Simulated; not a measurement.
# The band structure of CdSe under strain

Cadmoselite (CdSe) in the hexagonal space group P6₃mc, with a = 4.300 Å and c = 7.020 Å. Computed with r²SCAN (a plane-wave cutoff of 500 eV and 6 × 6 × 4 k-points). Changes of the cell edges count from the unstrained cell. Each panel has its zero at its own valence-band top.

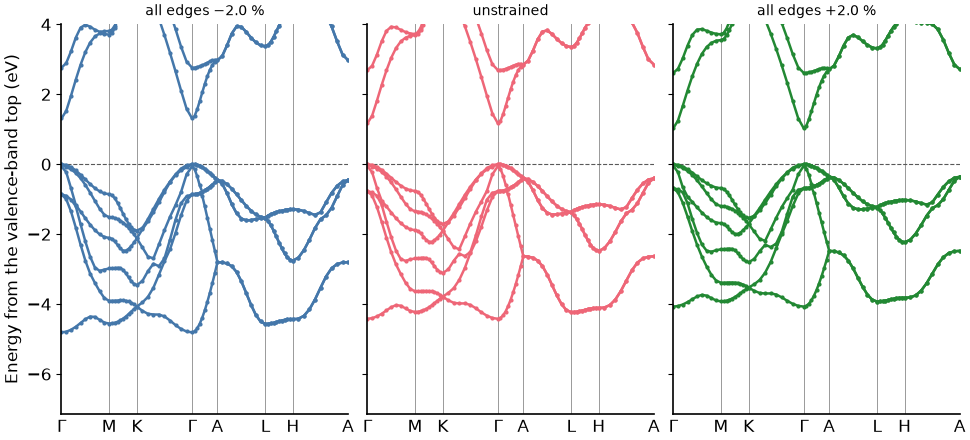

```
            cell  gap on the path (eV)  smallest vertical gap (eV)  valence top  conduction bottom
all edges −2.0 %                  1.31                        1.31            Γ                  Γ
      unstrained                  1.17                        1.17            Γ                  Γ
all edges +2.0 %                  1.02                        1.02            Γ                  Γ
```

The gap on this path is largest at all edges −2.0 %, 1.31 eV, and smallest at all edges +2.0 %, 1.02 eV. Spin–orbit coupling isn't included.

Run times and hardware (SCF and bands, r2SCAN, CdSe, 4 atoms, k-mesh 6×6×4, cutoff 500 eV): 3 runs, 1.8 to 3.2 s each, on 1 × NVIDIA GB200 (shared by up to 2 runs) with 16 threads of Arm Neoverse V2, shared host.
